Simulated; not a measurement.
# Phonon branches of AlAs

AlAs in the cubic space group F4̄3m; a = 5.734 Å. Frequencies computed with PBE in Quantum ESPRESSO and phonopy from the forces in 3 × 3 × 3 supercells with displaced atoms, at the computed lattice constants. The density of states beside it is slightly smoothed.

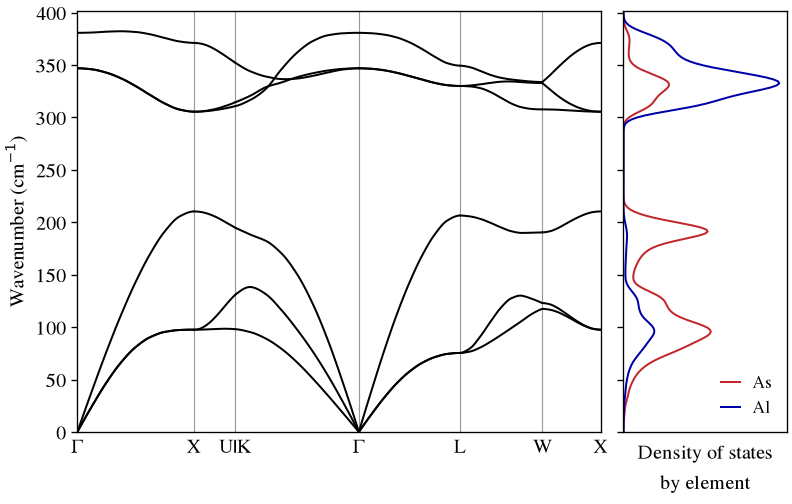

Between 210 and 305 cm⁻¹ there are no modes; this gap parts the acoustic from the optical branches. Under the gap As carries about 80 % of the kinetic energy, over it Al carries about 80 %. The density of states peaks near 332 cm⁻¹; half of all modes lie below 210 cm⁻¹. The slopes of the acoustic branches next to Γ give speeds of sound towards X of 3.4 km/s for the two transverse waves and 5.4 km/s for the longitudinal one. With these modes the heat capacity at 300 K is 89 % of the Dulong–Petit value. The LO–TO splitting is included. It puts the highest mode at Γ, approached from X, at 381 cm⁻¹; without it all modes there would lie at 347 cm⁻¹ or below.

| point | frequencies (cm⁻¹) |
| --- | --- |
| Γ | 0.0 (3×), 347 (2×), 381 |
| X | 97.5 (2×), 210, 305 (2×), 371 |
| U, K | 98.0, 131, 195, 311, 314, 352 |
| L | 75.3 (2×), 206, 330 (2×), 349 |
| W | 117, 123, 190, 308, 333, 334 |

Measured cost of this study's runs, whether or not they are used above (PBE, AlAs, cutoff 40 Ry), on shared hosts:

| program | run | atoms | k-mesh | supercell | hardware | runs | wall time |
| --- | --- | --- | --- | --- | --- | --- | --- |
| Quantum ESPRESSO's pw.x | SCF | 2 | 6×6×6 | – | 4 MPI ranks of Intel Xeon 6975P-C (Granite Rapids) | 1 | 2.8 s |
| Quantum ESPRESSO's pw.x | cell relaxation | 2 | 8×8×8 | – | 4 MPI ranks of Intel Xeon 6975P-C (Granite Rapids) | 1 | 11 s |
| Quantum ESPRESSO's pw.x | SCF | 2 | 8×8×8 | – | 4 MPI ranks of Intel Xeon 6975P-C (Granite Rapids) | 1 | 3.1 s |
| Quantum ESPRESSO's ph.x | phonons by linear response | 2 | 8×8×8 | – | 4 MPI ranks of Intel Xeon 6975P-C (Granite Rapids) | 1 | 22 s |
| Quantum ESPRESSO's pw.x | SCF | 54 in the unit cell | 2×2×2 | 3×3×3 | 2 MPI ranks of Intel Xeon 6975P-C (Granite Rapids) | 2 | 18 min each |

Each time is that of one step. Some steps read the files of earlier runs, which need not all be listed here.

[This study's Quantum ESPRESSO runs used version 7.5.]
